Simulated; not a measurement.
# Vibrational spectrum of crystalline Al₂O₃

Corundum (Al₂O₃), trigonal, space group R3̄c (No. 167), with a = 4.808 Å and c = 13.121 Å. The phonons were computed with PBE by density-functional perturbation theory on 2 × 2 × 2 wavevectors (a plane-wave cutoff of 420 eV and 6 × 6 × 6 k-points), at the computed lattice constants. The density of states is smoothed a little.

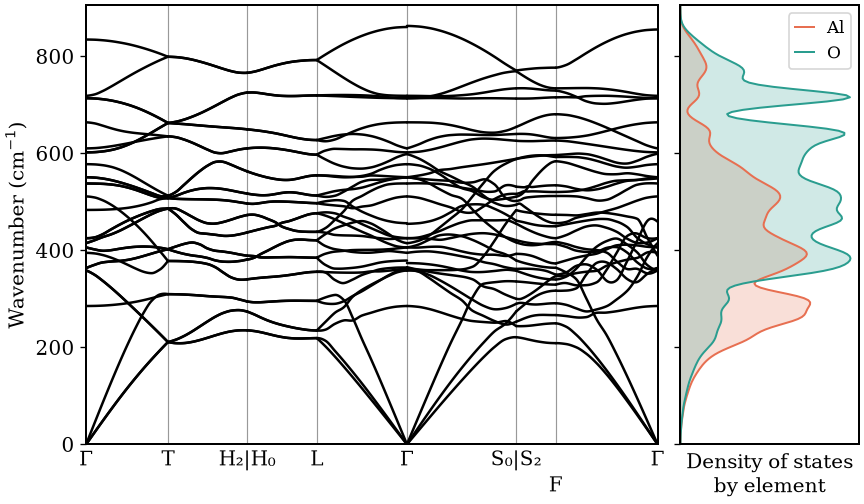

The highest frequency on these lines is 863 cm⁻¹, at Γ. Half of the modes lie below 468 cm⁻¹. With these modes the heat capacity at 300 K is 66 % of the Dulong–Petit value. The zero-point energy comes to 88 meV per atom. The LO–TO splitting is included. It puts the highest mode at Γ, approached from S₀, at 863 cm⁻¹; without it all modes there would lie at 719 cm⁻¹ or below. The splitting depends on the direction from which Γ is reached, so some branches jump there.

Cost of the run (DFPT phonons, PBE, Al2O3, 10 atoms, k-mesh 6×6×6, cutoff 420 eV, q-mesh 2×2×2): 3.2 min of wall time on 4 threads of Arm Neoverse V1, shared host.
